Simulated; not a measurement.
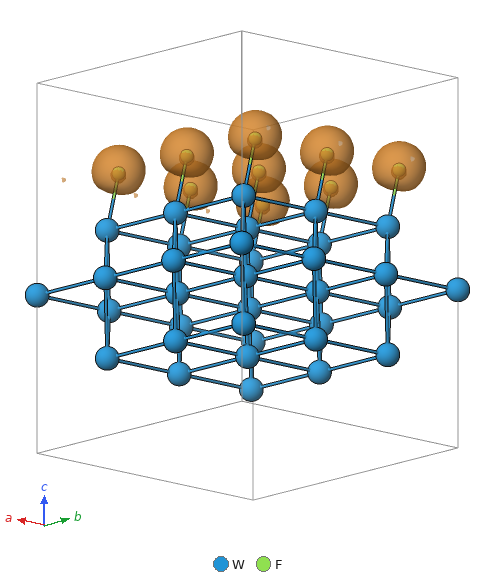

*W3F (slab). Isosurface of the electron localisation function at 0.65 (orange), seen at an oblique angle. Core shells and regions of very low density are left out. Sticks mark near contacts.*

A point of a scan over the structure, not its minimum; not relaxed (largest force 1.1 eV/Å); computed without spin polarisation; PAW files of the earlier set (soft_1).

Level of theory: DFT PBE, scalar-relativistic, plane waves, PAW.

Input file:

```
crystal:
  lattice:
    - [2.7571643597, 0.0, 0.0]
    - [-0.9190547866, 2.5994794874, 0.0]
    - [0.0, 0.0, 19.8562161029]
  atoms:
    - { symbol: W, position: [0.5, 0.5, 0.2014482507] }
    - { symbol: W, position: [0.0, 0.0, 0.3111437107] }
    - { symbol: W, position: [0.5, 0.5, 0.4208362792] }
    - { symbol: F, position: [0.5, 0.6666666667, 0.5131185094] }
basis:
  ecutwfc: 420
kpoints:
  mp_grid: { grid: [10, 10, 1] }
hamiltonian:
  xc: pbe
  pseudopotentials: { kind: paw, paw: { folder: soft_1 } }
scf:
  occupations: { method: gaussian, width: 0.1 }
output:
  forces: true
  eigenvalues: true
  write_density: true
  write_potential: true
  elf: true
  volumetric_format: npy
relax:
  adjacent_minimum: "off"
  f_tol: 0.025
  max_steps: 16
  constraints: [{ sites: [0, 1, 2] }, { sites: [3], fix: xy }]
efield:
  axis: 3
  dipole_correction: true
  ramp_width: 0.04
```

Command:

```sh
dft run input.yaml --threads 1 --pin off --max-ram 3072MiB --backend cpu --events-out ev --progress --plain --runs-dir out
```

The fields are those of the run's last geometry, not of the input's.

Question: Identify the bonds, lone pairs and shells in this picture.

Answer: At this value the surface marks out one region wrapped around F (its valence shell), counted in one cell of 4 atoms. Counts are for one cell; the picture repeats the cell along the surface. Along the contacts the grid gives the following. W–F (1.90 Å): the ELF peaks at about 0.75 in the valence shell of F, 0.5 Å from its nucleus, and drops to about 0.20 between the two atoms (no localised pair shows between them). W–W (2.70 Å): the ELF is about 0.40 at the midpoint.

Question: Metal or insulator at this level of theory?

Answer: It is gapless in this calculation (a metal or semimetal).

The PBE relaxation behind this (4 atoms in its input) took 92 s of wall time on one thread of Arm Neoverse V1, with a peak memory of 0.44 GiB. The host was shared, and the program was a development build.
